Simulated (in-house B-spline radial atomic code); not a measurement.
**Ag¹⁷⁺: starting-point dependence of G0W0 and RPA**

G0W0 and RPA are one-shot methods. How much does the choice of start matter for Ag¹⁷⁺?

The numbers are computed with an in-house B-spline radial atomic code, version 1 (RPA, second order, AC-SOSEX and G0W0 (contour deformation) on a non-relativistic mean field, all electrons; no spin-orbit coupling, Breit or QED terms), except any that are marked as measured or tabulated.

### 1 What is computed

| Item | Value |
| --- | --- |
| element | silver (Z = 47) |
| charge | +17 |
| electrons | 30 |
| configuration | [Ar] 3d10 4s2 |
| next ion, run as well | [Ar] 3d10 4s1 |
| Hamiltonian | non-relativistic, point nucleus |
| starts | Hartree-Fock, PBE, r2SCAN0, LC-ωPBE, LDA (VWN5) |

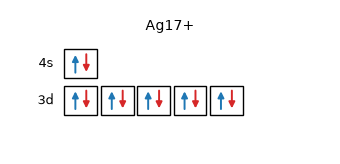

Outer shells as boxes.

### 2 The run with the Hartree-Fock start

Settings, as recorded:

```ini
Z = 47
electrons = 30.0
configuration = [Ar] 3d10 4s2
hamiltonian = nr
method = hf
lmax = 9
spin_polarised = False
box_radius = 4.58
intervals = 48
```

Command:

```console
$ python run_gw.py task.json out
```

task.json lists these runs, among others, and the program works through them in turn.

The program writes no log. Results of the run, from its result record (rounded, main fields):

```text
{
  "status": "converged",
  "energies [hartree]": {
    "mean_field": -5087.494881,
    "exx_total": -5087.494881,
    "exchange": -130.0425694,
    "rpa": -2.2253278,
    "rpa_summed": -2.1954626,
    "direct_second_order": -2.3954701,
    "second_order_exchange": 0.69677061,
    "sosex": 0.66512445
  },
  "rpa_by_multipole [hartree]": [-0.466299, -0.868346, -0.367207, -0.237039, -0.120482, -0.069863, -0.0346395, -0.0191757, -0.00840019, -0.00320867, -0.000693062, -0.000109416],
  "polarisability [bohr^3: independent particles, RPA]": [0.455876, 0.306178],
  "gap [hartree]": 2.179825,
  "levels [hartree]": [
    {"name": "4s", "occ": 1, "e": -16.85783, "sx": -1.577483, "vxc": -1.577483, "sc": -0.1142506, "z": 0.9851484, "qp": -16.97278, "tail": -0.0006947944},
    {"name": "3d", "occ": 1, "e": -30.23459, "sx": -4.950445, "vxc": -4.950445, "sc": 0.09770485, "z": 0.9877806, "qp": -30.1397, "tail": -0.002814275},
    {"name": "3p", "occ": 1, "e": -37.3935, "sx": -5.436997, "vxc": -5.436997, "sc": 0.2128803, "z": 0.9573096, "qp": -37.18299, "tail": -0.002370924},
    {"name": "4p", "occ": 0, "e": -14.67801, "sx": -0.6769276, "vxc": -0.6769276, "sc": -0.07540239, "z": 0.9847169, "qp": -14.75416, "tail": -0.0007459173}
  ],
  "ion_energies [hartree]": {
    "mean_field": -5070.64464,
    "exx_total": -5070.64464,
    "exchange": -129.1526999,
    "rpa": -2.1174472,
    "rpa_summed": -2.0881687,
    "direct_second_order": -2.2602584,
    "second_order_exchange": 0.66415494,
    "sosex": 0.63942877
  }
}
```

It took 4.8 s on 1 thread, shared host.

In the record, exx_total is the Hartree-Fock functional on the start's orbitals, rpa_summed the RPA energy up to lmax and rpa the same with the tail beyond it, gap the smallest same-spin excitation energy of the start. For a level, e is the start's value, sx and sc the exchange and correlation self-energies, vxc the start's own term, z the quasi-particle weight, and qp = e + sx − vxc + sc + tail. Deeper levels of weight under 0.85 meet poles of the self-energy and are not shown.

The 4s level moves from -458.73 to -461.85 eV (weight 0.99).

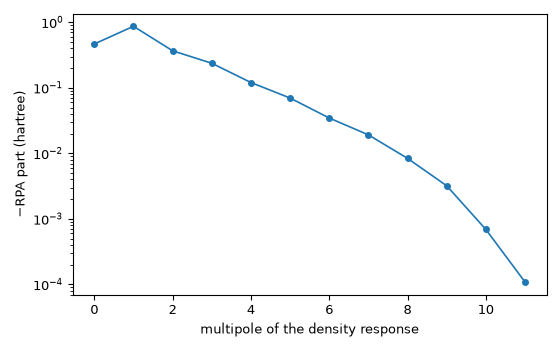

Parts of the RPA correlation energy by multipole, for this run.

### 3 The run with the PBE start

Settings: those of step 2 with these lines changed.

```diff
@@ -4,3 +4,3 @@
 hamiltonian = nr
-method = hf
+method = pbe,pbe
 lmax = 9
```

From the record:

```text
{
  "status": "converged",
  "energies [hartree]": {
    "mean_field": -5088.489565,
    "exx_total": -5087.478285,
    "exchange": -129.9738441,
    "rpa": -2.3650254,
    "rpa_summed": -2.3348624,
    "direct_second_order": -2.586204,
    "second_order_exchange": 0.75794815,
    "sosex": 0.71111648
  },
  "rpa_by_multipole [hartree]": [-0.498571, -0.939278, -0.386104, -0.247139, -0.1246, -0.0718505, -0.0353175, -0.0194503, -0.00849985, -0.00324321, -0.000698262, -0.00011009],
  "polarisability [bohr^3: independent particles, RPA]": [0.713752, 0.401827],
  "gap [hartree]": 1.328243,
  "levels [hartree]": [
    {"name": "4s", "occ": 1, "e": -16.53124, "sx": -1.615707, "vxc": -1.286311, "sc": -0.1339586, "z": 0.9759021, "qp": -16.99531, "tail": -0.0007142948},
    {"name": "3d", "occ": 1, "e": -28.92933, "sx": -4.949576, "vxc": -3.636362, "sc": 0.1316643, "z": 0.9819906, "qp": -30.1137, "tail": -0.002820746},
    {"name": "4p", "occ": 0, "e": -15.203, "sx": -0.7181296, "vxc": -1.251839, "sc": -0.09261683, "z": 0.9741559, "qp": -14.76269, "tail": -0.000783282}
  ],
  "ion_energies [hartree]": {
    "mean_field": -5071.484075,
    "exx_total": -5070.629325,
    "exchange": -129.0805449,
    "rpa": -2.2291384,
    "rpa_summed": -2.1995804,
    "direct_second_order": -2.3991883,
    "second_order_exchange": 0.70987515,
    "sosex": 0.67784669
  }
}
```

Wall time 4.9 s (1 thread, shared host).

Highest level 4s: -449.84 eV in the start, -462.47 eV after G0W0, weight 0.98.

### 4 The run with the r2SCAN0 start

Settings: those of step 3 with these lines changed.

```diff
@@ -4,3 +4,3 @@
 hamiltonian = nr
-method = pbe,pbe
+method = r2scan0
 lmax = 9
```

From the record:

```text
{
  "status": "converged",
  "energies [hartree]": {
    "mean_field": -5088.997498,
    "exx_total": -5087.489532,
    "exchange": -130.0136215,
    "rpa": -2.30995,
    "rpa_summed": -2.2800746,
    "direct_second_order": -2.5102572,
    "second_order_exchange": 0.73314431,
    "sosex": 0.69273474
  },
  "rpa_by_multipole [hartree]": [-0.485957, -0.912657, -0.378492, -0.242849, -0.122688, -0.0708567, -0.0349016, -0.0192449, -0.0084153, -0.00321051, -0.000692364, -0.000109155],
  "polarisability [bohr^3: independent particles, RPA]": [0.611633, 0.367748],
  "gap [hartree]": 1.57413,
  "levels [hartree]": [
    {"name": "4s", "occ": 1, "e": -16.62588, "sx": -1.598945, "vxc": -1.365602, "sc": -0.1273404, "z": 0.9794099, "qp": -16.98726, "tail": -0.0006978536},
    {"name": "3d", "occ": 1, "e": -29.35898, "sx": -4.94942, "vxc": -4.0694, "sc": 0.1178749, "z": 0.9846968, "qp": -30.12393, "tail": -0.002803091},
    {"name": "3p", "occ": 1, "e": -36.22587, "sx": -5.430539, "vxc": -4.260637, "sc": 0.2588462, "z": 0.9539007, "qp": -37.13929, "tail": -0.002360165},
    {"name": "4p", "occ": 0, "e": -15.05175, "sx": -0.7042223, "vxc": -1.082396, "sc": -0.08560548, "z": 0.9784964, "qp": -14.75994, "tail": -0.000762448}
  ],
  "ion_energies [hartree]": {
    "mean_field": -5072.077725,
    "exx_total": -5070.639989,
    "exchange": -129.1262414,
    "rpa": -2.1844087,
    "rpa_summed": -2.1551236,
    "direct_second_order": -2.3435548,
    "second_order_exchange": 0.69117389,
    "sosex": 0.66221311
  }
}
```

Run time: 5 s. Hardware: 1 thread, shared host.

G0W0 moves 4s down by 9.83 eV, to -462.25 eV.

### 5 The run with the LC-ωPBE start

Settings: those of step 4 with these lines changed.

```diff
@@ -4,3 +4,3 @@
 hamiltonian = nr
-method = r2scan0
+method = lc_wpbe
 lmax = 9
```

From the record:

```text
{
  "status": "converged",
  "energies [hartree]": {
    "mean_field": -5088.425893,
    "exx_total": -5087.478684,
    "exchange": -129.9676321,
    "rpa": -2.3309854,
    "rpa_summed": -2.3008579,
    "direct_second_order": -2.5316591,
    "second_order_exchange": 0.73595087,
    "sosex": 0.69697873
  },
  "rpa_by_multipole [hartree]": [-0.494083, -0.915838, -0.382489, -0.245629, -0.12405, -0.0715815, -0.0352342, -0.0194176, -0.00848835, -0.00323927, -0.000697528, -0.000109981],
  "polarisability [bohr^3: independent particles, RPA]": [0.552653, 0.344019],
  "gap [hartree]": 1.740532,
  "levels [hartree]": [
    {"name": "4s", "occ": 1, "e": -16.75064, "sx": -1.616811, "vxc": -1.506341, "sc": -0.1257483, "z": 0.980684, "qp": -16.98758, "tail": -0.0007175232},
    {"name": "3d", "occ": 1, "e": -29.14516, "sx": -4.948101, "vxc": -3.847771, "sc": 0.123798, "z": 0.9837917, "qp": -30.12451, "tail": -0.002823616},
    {"name": "3p", "occ": 1, "e": -35.79028, "sx": -5.420928, "vxc": -3.81181, "sc": 0.2858736, "z": 0.9023323, "qp": -37.11577, "tail": -0.00225052},
    {"name": "4p", "occ": 0, "e": -15.01011, "sx": -0.7175668, "vxc": -1.057578, "sc": -0.08715178, "z": 0.9796995, "qp": -14.75803, "tail": -0.0007844436}
  ],
  "ion_energies [hartree]": {
    "mean_field": -5071.419461,
    "exx_total": -5070.63006,
    "exchange": -129.0742206,
    "rpa": -2.2092131,
    "rpa_summed": -2.1796885,
    "direct_second_order": -2.3725665,
    "second_order_exchange": 0.69678509,
    "sosex": 0.66774428
  }
}
```

It took 5.2 s on 1 thread, shared host.

The 4s level moves from -455.81 to -462.26 eV (weight 0.98).

### 6 The run with the LDA (VWN5) start

Settings: those of step 5 with these lines changed.

```diff
@@ -4,3 +4,3 @@
 hamiltonian = nr
-method = lc_wpbe
+method = lda,vwn
 lmax = 9
```

From the record:

```text
{
  "status": "converged",
  "energies [hartree]": {
    "mean_field": -5083.764196,
    "exx_total": -5087.46678,
    "exchange": -129.9025004,
    "rpa": -2.3675276,
    "rpa_summed": -2.3373877,
    "direct_second_order": -2.5899378,
    "second_order_exchange": 0.75890348,
    "sosex": 0.71175048
  },
  "rpa_by_multipole [hartree]": [-0.500286, -0.940101, -0.386253, -0.247123, -0.124558, -0.0717953, -0.0352914, -0.0194362, -0.00849461, -0.00324145, -0.000697539, -0.000109944],
  "polarisability [bohr^3: independent particles, RPA]": [0.715634, 0.401779],
  "gap [hartree]": 1.321133,
  "levels [hartree]": [
    {"name": "4s", "occ": 1, "e": -16.55556, "sx": -1.620067, "vxc": -1.312502, "sc": -0.1348721, "z": 0.9755126, "qp": -16.99872, "tail": -0.0007167286},
    {"name": "3d", "occ": 1, "e": -28.93575, "sx": -4.948727, "vxc": -3.632253, "sc": 0.1321268, "z": 0.9819466, "qp": -30.12291, "tail": -0.002817702},
    {"name": "4p", "occ": 0, "e": -15.23443, "sx": -0.7223699, "vxc": -1.28687, "sc": -0.09373303, "z": 0.9738327, "qp": -14.76445, "tail": -0.0007859581}
  ],
  "ion_energies [hartree]": {
    "mean_field": -5066.748253,
    "exx_total": -5070.618395,
    "exchange": -129.0108095,
    "rpa": -2.2310966,
    "rpa_summed": -2.2015615,
    "direct_second_order": -2.4018822,
    "second_order_exchange": 0.71055398,
    "sosex": 0.6783551
  }
}
```

It took 4.9 s on 1 thread, shared host.

The 4s level moves from -450.50 to -462.56 eV (weight 0.98).

### 7 Comparison

```csv
start,level,mean field (eV),G0W0 (eV),weight,RPA (hartree),RPA+SOSEX (hartree),"α, direct RPA (bohr³)",time,miss (eV)
Hartree-Fock,4s,-458.73,-461.85,0.985,-2.22533,-1.56020,0.3062,4.8 s,-7.15
PBE,4s,-449.84,-462.47,0.976,-2.36503,-1.65391,0.4018,4.9 s,-6.53
r2SCAN0,4s,-452.41,-462.25,0.979,-2.30995,-1.61722,0.3677,5 s,-6.75
LC-ωPBE,4s,-455.81,-462.26,0.981,-2.33099,-1.63401,0.3440,5.2 s,-6.74
LDA (VWN5),4s,-450.50,-462.56,0.976,-2.36753,-1.65578,0.4018,4.9 s,-6.44
```

The miss is the G0W0 removal energy (the level with its sign changed) less the tabulated theoretical ionisation energy, 469.00 ± 3 eV. Times are single runs on a shared host.

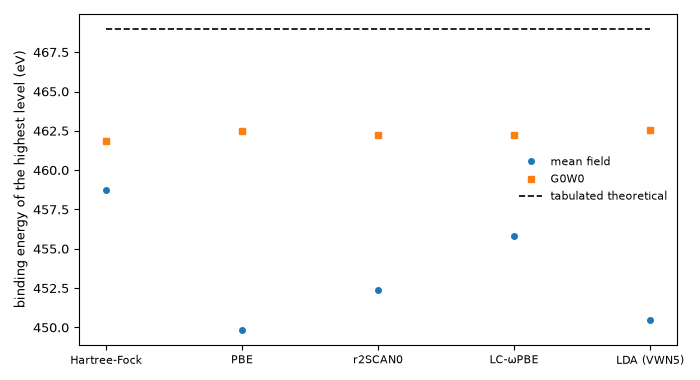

Binding energy of the highest occupied level, before and after G0W0, with the tabulated theoretical ionisation energy dashed.

Removal energy from total energies of the two species (eV):

```csv
start,mean field,HF functional,RPA,RPA+SOSEX,second order
Hartree-Fock,458.5,458.5,461.5,460.8,461.3
PBE,462.7,458.5,462.2,461.3,462.3
r2SCAN0,460.4,458.5,461.9,461.1,461.9
LC-ωPBE,462.8,458.5,461.8,461.0,461.7
LDA (VWN5),463.0,458.5,462.2,461.3,462.3
```

### 8 Summary of results

| quantity | value |
| --- | --- |
| highest level, mean field (range over the runs) | -458.73 to -449.84 eV |
| highest level, G0W0 (range over the runs) | -462.56 to -461.85 eV |
| RPA correlation energy | -2.368 to -2.225 hartree |
| RPA+SOSEX | -1.6558 to -1.5602 hartree |
| tabulated theoretical ionisation energy (4s shell) | 469.00 ± 3 eV (NIST Atomic Spectra Database, ionization energies) |
| G0W0 removal energy less that value | -7.15 to -6.44 eV |

**Reading.** G0W0 turns a spread of 8.89 eV among the starts into one of 0.71 eV, 7.9 % of it. Semilocal starts leave the level too high; G0W0 lowers it by 12 to 13 eV. RPA gives the most correlation on LDA (VWN5) and the least on Hartree-Fock (6.0 % apart); over the runs it loosely follows the gap of the start, as smaller excitation energies give more correlation. All runs miss the tabulated theoretical ionisation energy, 469.00 ± 3 eV, by about -6.74 eV (-1.4 %), far more than they differ among themselves. Relativity, left out here, binds an s electron more tightly: it works in the direction of closing this gap. Read as a removal energy, the bare PBE level is off by -19.2 eV (-4.1 %) and the nearest bare level, Hartree-Fock's, by -10.3 eV. As differences of total energies the mean miss over the starts is 7.5 eV for mean field, 7.1 eV for RPA, 7.9 eV for RPA+SOSEX. The reference's uncertainty exceeds the spread between them. For so heavy an element the non-relativistic levels are a model, not the real atom's.
